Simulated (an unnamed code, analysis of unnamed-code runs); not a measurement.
# C_Si-V_C (Si site 1) axial (0) in a 256-atom cell of SiC (P6_3mc)

Aim: the structure, spin and electronic states of C_Si-V_C (Si site 1) axial in SiC (P6_3mc) with charge 0. The model is a cell of 256 host atoms with 1 site emptied and 1 C put on a site of the host.

Method: plane-wave PAW DFT, PBE; relaxation and single points of a defect supercell, in the unnamed code.

### 1. The structure

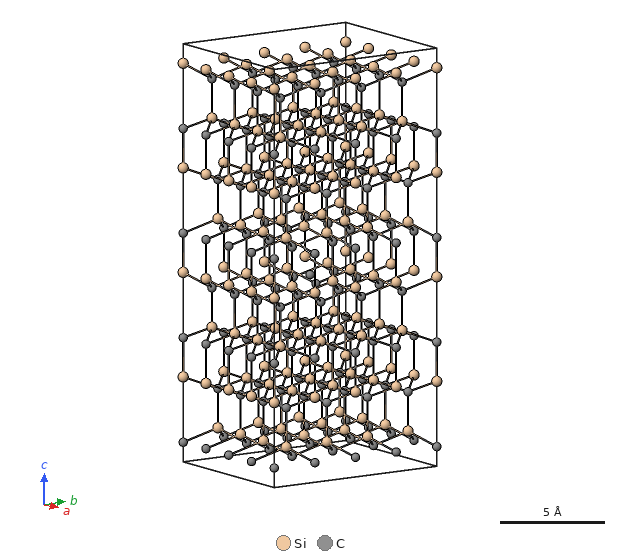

The cell as given, slightly off an axis (silicon light orange, carbon grey). Bonds to atoms that aren't drawn are left out. Some periodic images of atoms are drawn too.

The cell holds 255 atoms: 127 Si and 128 C. Its edges and angles: a = 12.377 Å, b = 12.377 Å, c = 20.258 Å, α = 90.0°, β = 90.0°, γ = 120.0°. It derives from SiC (space group P6_3mc). Nearest the centre at fractional (0.500, 0.500, 0.547): C164 at 0.95 Å, C104 at 2.38 Å, C168 at 2.38 Å, C88 at 2.38 Å, Si154 at 2.39 Å, Si170 at 2.39 Å, Si90 at 2.39 Å, Si100 at 3.24 Å.

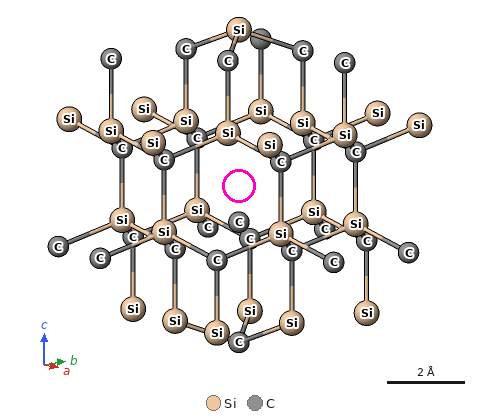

The atoms within 5 Å of the centre. A ring marks the centre wherever it is empty.

Screening for the image-charge correction: ε∞ = (7.02, 7.02, 7.32), ε0 = (10.34, 10.34, 11.03), computed on the host (DFPT, PBE).

The cell's shortest repeat is 12.4 Å.

Spin is on, and the cell's moment is fixed at 2 μB.

### 2. Relaxing the atoms, PBE

Random displacements of about 0.05 Å break the site symmetry at the start, so that the relaxation can reach a distorted minimum if there is one. Forces are taken at the zone centre alone. The moment is locked at 2 μB to get this spin state; other moments, where tried, are runs of their own.

Contents of q0_M2.relax_smeared/input.yaml:

```yaml
crystal:
  lattice:
    - [3.09413765, 3.0e-08, 0.0]
    - [-1.54706885, 2.67960179, 0.0]
    - [0.0, 0.0, 10.12919871]
  atoms:
    - { symbol: Si, position: [0.0, 0.0, 0.49984858] }
    - { symbol: Si, position: [0.33333333, 0.66666667, 0.24990381] }
    - { symbol: Si, position: [0.66666667, 0.33333333, 0.74990381] }
    - { symbol: Si, position: [0.0, 0.0, 0.99984858] }
    - { symbol: C, position: [0.0, 0.0, 0.18730338] }
    - { symbol: C, position: [0.0, 0.0, 0.68730338] }
    - { symbol: C, position: [0.33333333, 0.66666667, 0.43794423] }
    - { symbol: C, position: [0.66666667, 0.33333333, 0.93794423] }
  supercell: [4, 4, 2]
  defects: [{ substitution: { at: 163, symbol: C } }, { vacancy: 172 }]
basis:
  ecutwfc: 420
  xc_grid: 2
hamiltonian:
  xc: pbe
kpoints:
  mp_grid: { grid: [1, 1, 1] }
magnetization:
  spin_polarized: true
  initial_magnetization: 2
  spin_locking: { lock_magnetization: hard }
scf:
  occupations: { method: fermi_dirac, width: 0.01 }
  max_iter: 60
output:
  forces: true
  charged_corrections:
    epsilon: [7.02, 7.02, 7.32]
    static_epsilon: [10.34, 10.34, 11.03]
    defect_position: [0.5, 0.5, 0.546788]
relax:
  f_tol: 0.01
  max_steps: 80
  random_displacement: { amplitude: 0.05, seed: 7159 }
checkpoint:
  write: "../q0_M2.relax_smeared.run"
  compress: false
  write_wavefunctions: true
  write_every: 100000
```

Started as:

```sh
> dft run input.yaml --threads 12 --pin off --max-ram 56524MiB --backend cuda --events-out ev --progress --plain --runs-dir out
```

Numbers of over 12 decimals in the logs are rounded to 6 here.

The log of the run:

```text
Engine: dft, aarch64-unknown-linux-gnu
[...]
Pseudopotential: Si, paw, valence charge 4, recommended cutoff 420 eV (normal), Si.paw
Pseudopotential: C, paw, valence charge 4, recommended cutoff 420 eV (normal), C.paw
Functional definition: PBE
[...]
Crystal: 255 atoms, lattice volume = 2687.416 Å³
Basis set: ecut = 420 eV, 52633 PW (Γ), exchange–correlation on 180×180×288 points (8 copies of the dense FFT grid, shifted against one another)
Bands: 766, of which v1, the nominal top of the filled ones, is band 510 counted from 1 (509 counted from 0)
[...]
k-points: 1
[...]
Functional: x = pbe(κ = 0.804, μ = 0.219515), c = pbe(β = 0.066725)
[...]
SCF 1 converged in 11 iterations: F = -112896.373513 eV  dr2 = 1.70e-7
[...]
relax step   1: F+E_penalty+E_count = -112896.37351294 eV  Δ(F+E_penalty+E_count) = +0.000e0 eV  max|allowed force component| = 2.478e0 eV/Å  Δτ_max = 0.0000 Å  (11 SCF iters, dr2 threshold 2.50e-6 eV [...]
[...]
preconditioner: auto → Resta (q_TF=auto, 2.322 Å⁻¹)  ε∞=4.8  [insulator: Δε(μ)=0.376 eV  Ē_g=11.758 eV  σ=0.010 eV  W_gap=1.00  n_scr=572 (ndim 8)  ℏωp=22.9 eV  f_vac=0.000  D(μ)=0.00/eV (n_scr^D=0)   [...]
spin=Collinear: Resta preconditioning applied to the charge; magnetization (m = ρ↑ − ρ↓) channel mixes plain (no charge-response kernel on spin).
[...]
SCF 2 converged in 7 iterations: F = -112903.038448 eV  dr2 = 1.36e-6
[...]
relax step   3: F+E_penalty+E_count = -112905.85857384 eV  Δ(F+E_penalty+E_count) = -2.820e0 eV  max|allowed force component| = 2.803e-1 eV/Å  Δτ_max = 0.1967 Å  (6 SCF iters, dr2 threshold 1.00e-4 eV [...]
[...]
SCF 9 converged in 7 iterations: F = -112905.960315 eV  dr2 = 1.15e-8
[...]
SCF 15 converged in 6 iterations: F = -112905.961085 eV  dr2 = 4.68e-9
[...]
SCF converged after 6 iterations
[...]
```

It took 32 s on 1 × NVIDIA GB200 with 12 threads of Arm Neoverse V2, shared host; peak memory 3.5 GiB.

Relaxation path:

```
step  energy less that of the first step (eV)  largest force component (eV/Å)
   1                                   0.0000                          2.4781
   9                                  -9.5868                          0.0149
  15                                  -9.5876                          0.0030
```

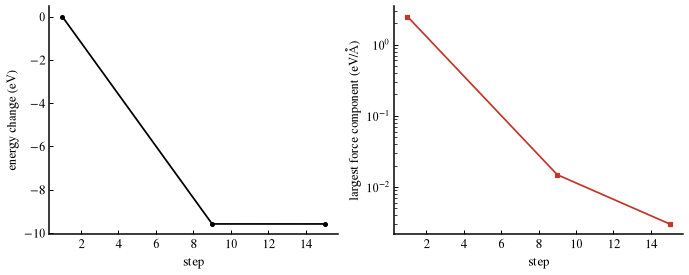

Energy and largest force along the relaxation.

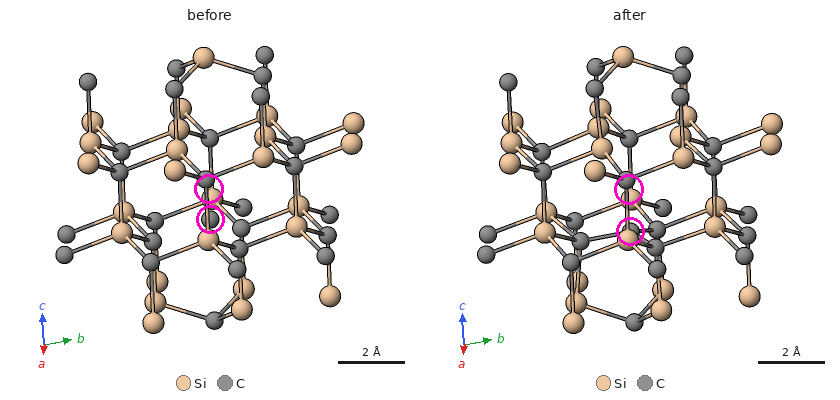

Before and after: the atoms that start within 5 Å of the centre. C164, which moves most, is ringed if it is among them. A ring with no atom in it marks the empty centre.

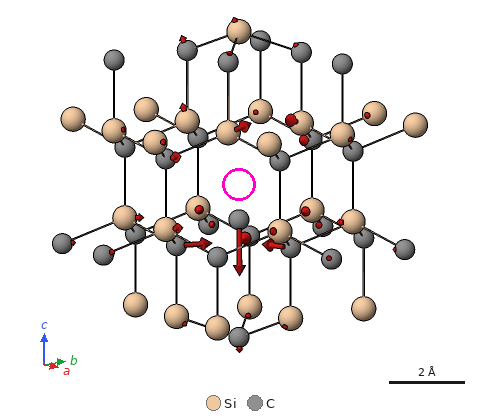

Displacements in the relaxation from the typed sites near the centre, exaggerated, the mean shift taken out; the longest in the cell stands for 0.38 Å. A ring marks the centre wherever it is empty.

The atoms that moved most (Å, from the sites as typed, ahead of the random displacement, the mean shift of all atoms taken out):

| atom | dx | dy | dz | length |
| --- | --- | --- | --- | --- |
| C164 | 0.005 | 0.003 | -0.378 | 0.378 |
| C88 | -0.002 | 0.236 | 0.006 | 0.236 |
| C104 | 0.203 | -0.120 | 0.006 | 0.236 |
| C168 | -0.194 | -0.112 | 0.005 | 0.224 |
| Si170 | 0.104 | -0.133 | 0.039 | 0.174 |
| Si154 | -0.060 | 0.157 | 0.040 | 0.173 |
| C157 | -0.049 | 0.100 | 0.004 | 0.112 |
| C188 | 0.062 | -0.092 | 0.004 | 0.111 |

The largest force component ends at 0.0030 eV/Å, within the tolerance of 0.01 eV/Å. The energy fell by 9.59 eV, counted from the randomly displaced start.

The atoms nearest to the centre after the run:

| atom | distance (Å) |
| --- | --- |
| C164 | 1.327 |
| C88 | 2.206 |
| C104 | 2.208 |
| C168 | 2.213 |
| Si170 | 2.319 |
| Si154 | 2.319 |
| Si90 | 2.453 |
| C157 | 3.131 |
| C188 | 3.133 |
| Si148 | 3.151 |
| Si179 | 3.154 |
| Si84 | 3.171 |
| Si100 | 3.173 |
| Si227 | 3.178 |
| Si243 | 3.179 |

Among the atoms that came to bonding distance: C88–C164 1.57 Å (from 1.89); C104–C164 1.57 Å (from 1.89); C168–C164 1.58 Å (from 1.89).

### 3. Levels and charges at this geometry

The relaxed structure is kept and the sampling changed to a 2×2×2 shifted mesh. This run also reports how far each state near the gap is spread, and the spin density at the nuclei.

The sampling is now a 2×2×2 shifted mesh.

Contents of q0_M2.point/input.yaml:

```yaml
crystal:
  checkpoint: "../q0_M2.relax_smeared.run"
  host: checkpoint
basis:
  ecutwfc: 420
  xc_grid: 2
hamiltonian:
  xc: pbe
kpoints:
  mp_grid: { grid: [2, 2, 2], shift: [0.5, 0.5, 0.5] }
magnetization:
  spin_polarized: true
  initial_magnetization: 2
  spin_locking: { lock_magnetization: hard }
scf:
  occupations: { method: fermi_dirac, width: 0.01 }
  max_iter: 60
output:
  forces: true
  eigenvalues: true
  charged_corrections:
    epsilon: [7.02, 7.02, 7.32]
    static_epsilon: [10.34, 10.34, 11.03]
    defect_position: [0.5, 0.5, 0.546788]
  eigenstates: { localisation: true }
  populations: true
  efg: {}
  band_densities: [{ bands: [v1, v1] }, { bands: [c1, c1] }]
  write_density: true
  write_potential: true
  volumetric_format: npy
  elf: true
checkpoint:
  read: "../q0_M2.relax_smeared.run"
  write: "../q0_M2.point.run"
  compress: false
  write_wavefunctions: false
  write_every: 100000
```

The log of the run:

```text
crystal.checkpoint: the structure is that of <dir>, a `relax` run, at its step 15: its result, under pbe at a charge of 0 e; 255 atoms read, 0 with a starting moment; crystal.structure_sha256 for this [...]
[...]
Crystal: 255 atoms, lattice volume = 2687.416 Å³
Basis set: ecut = 420 eV, 52633 PW (Γ), exchange–correlation on 180×180×288 points (8 copies of the dense FFT grid, shifted against one another)
Bands: 766, of which v1, the nominal top of the filled ones, is band 510 counted from 1 (509 counted from 0)
[...]
SCF iter   2: F=—  HF=-112913.885557 eV  |F-HF|=—  |Δ(HF+E_count)|=   2.95e-2  Δρ=7.74e-4 (↑7.74e-4 ↓7.53e-4)  dr2=5.63e-2  dr2_m=5.46e-4  M=2.000 μB ∫|m|=2.178 μB  β_m=0.51  ethr=1.50e-5  ⟨swp⟩=3.0   [...]
[...]
SCF iter   4: F=—  HF=-112913.874823 eV  |F-HF|=—  |Δ(HF+E_count)|=   2.11e-3  Δρ=4.67e-5 (↑4.67e-5 ↓4.22e-5)  dr2=2.26e-4  dr2_m=2.14e-6  M=2.000 μB ∫|m|=2.174 μB  β_m=0.68  ethr=3.27e-7  ⟨swp⟩=2.0   [...]
SCF iter   5: F=—  HF=-112913.877516 eV  |F-HF|=—  |Δ(HF+E_count)|=   2.69e-3  Δρ=1.59e-5 (↑1.57e-5 ↓1.59e-5)  dr2=1.72e-5  dr2_m=3.69e-7  M=2.000 μB ∫|m|=2.174 μB  β_m=0.84  ethr=2.22e-8  ⟨swp⟩=2.0   [...]
[...]
SCF 1 converged in 7 iterations: F = -112913.877010 eV  dr2 = 7.95e-8
[...]
SCF converged after 7 iterations
[...]
spilling = 0.009669 (of n_electrons = 1020.000000)
--- Band densities, each state counted as filled ---
[...]
```

Wall time 51 s (1 × NVIDIA GB200 with 12 threads); peak memory 10 GiB; 7.9 min of CPU time.

Under PBE at a 2×2×2 shifted mesh the largest force component on this structure is 0.15 eV/Å, so it isn't at rest in these settings.

From eigenstates.tsv, first k-point; energies on the run's zero. The participation number counts the atoms that a state is spread over, of 255; bands count from 0.

```
spin  band  energy (eV)  occupation  participation  largest share on  share
down   503        8.880        1.00          173.9              C165   0.01
down   504        8.895        1.00          175.5              C175   0.01
down   505        8.937        1.00          161.9              C134   0.01
down   506        8.968        1.00          168.8              C136   0.01
down   507        9.055        1.00          178.9                C5   0.01
down   508        9.087        1.00          179.4                C6   0.01
down   509       11.337        0.00           12.2              Si90   0.23
down   510       11.549        0.00            8.7              C164   0.32
down   511       11.698        0.00           13.8             Si154   0.18
down   512       12.071        0.00          209.6             Si226   0.01
down   513       12.112        0.00          228.4               Si2   0.01
  up   505        8.932        1.00          160.6              C134   0.01
  up   506        8.965        1.00          167.3              C136   0.01
  up   507        9.047        1.00          174.2                C5   0.01
  up   508        9.084        1.00          177.7                C6   0.01
  up   509       10.593        1.00            7.0              C164   0.36
  up   510       10.782        1.00            9.5              Si90   0.27
  up   511       11.596        0.00           12.9             Si154   0.18
  up   512       12.058        0.00          213.1              Si99   0.01
  up   513       12.098        0.00          233.1               Si2   0.01
  up   514       12.199        0.00          218.1             Si148   0.01
  up   515       12.246        0.00          222.9             Si241   0.01
```

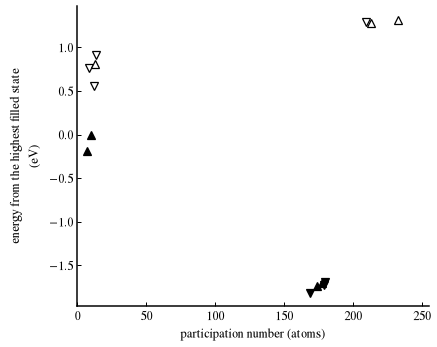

States next to the filling edge at the first k-point: energy against spread. Filled marks are occupied, open marks empty; triangles up and down are the spins.

Under PBE at the first k-point of a 2×2×2 shifted mesh, the highest filled state is spin up, spread over 10 of 255 atoms, and the lowest empty one, 0.56 eV above it, is spin down, spread over 12 of 255 atoms.

The largest moments in the atoms' spheres: C164 0.28, Si90 0.10, C236 0.03, C252 0.03, Si154 0.03, C95 0.03 μB.

Contact couplings A = (2/3) μ0 ge μB gN μN ρs / (2S h), for each element's most abundant magnetic isotope:

```
 atom  isotope  distance from the centre (Å)  contact spin density (e/Å³)  A (MHz)
 Si90     29Si                          2.45                         2.99   -196.8
 C164      13C                          1.33                        0.683     56.9
Si154     29Si                          2.32                        0.701    -46.1
Si170     29Si                          2.32                        0.622    -41.0
Si163     29Si                          3.92                        0.540    -35.6
 Si83     29Si                          3.92                        0.529    -34.8
 Si99     29Si                          3.92                        0.527    -34.7
 C236      13C                          3.23                        0.238     19.8
 C252      13C                          3.23                        0.231     19.2
 Si26     29Si                          4.99                        0.255    -16.8
```

### 4. What came out

| Quantity | Value |
| --- | --- |
| charge | 0 |
| total moment | 2.00 μB, locked in the input |
| energy gained in the first finished relaxation of this state as set up | 9.59 eV, from the randomly displaced start |
| largest displacement from the ideal sites | 0.38 Å |
| atoms nearest to the centre | C 1.33, C 2.21, C 2.21, C 2.21, Si 2.32, Si 2.32 Å |
| highest filled state at the first k-point | spin up, spread over 10 of 255 atoms |
| lowest empty state at the first k-point | 0.56 eV above it, spin down, spread over 12 of 255 atoms |
| largest contact hyperfine coupling | -197 MHz (29Si, Si90) |

**Reading.** At charge 0 the cell relaxes by 9.59 eV from its start (a figure that depends in part on that start) in its first finished relaxation; after the last one (PBE) atoms stand up to 0.38 Å from the ideal sites; at the first k-point the highest filled state is spread over 10 of 255 atoms and the lowest empty one lies 0.56 eV above it. place-levels (PBE) holds charge 0 at 2 μB (lowest) and 0 μB (0.19 eV over the lowest), and puts (+1/0) at 1.63 eV above the valence top, with a gap of 2.23 eV. The energy fell by 9.588 eV from the randomly displaced start; against the sites as typed, C164 ends farthest off, by 0.38 Å, once the mean shift is taken out. Limits: PBE makes the gap too small and tends to spread out bound carriers; force components of up to 0.15 eV/Å remain in a run at the final settings.

[Logs are printed without paths, hosts, clocks, repeated set-up lines and the standing remarks that a program may print on its own settings, such as how far it seeks lower states.]

[Hosts, paths, dates, database ids (printed as entryN), source tags and the programs' standing remarks are cut or masked in the printed files.]

[A defect's name tells the site on which it was built; relaxed atoms can leave that site.]

[For some hosts the program warned that the k-mesh of the response run may be too coarse for force constants and the static dielectric constant; such warnings are not shown here.]
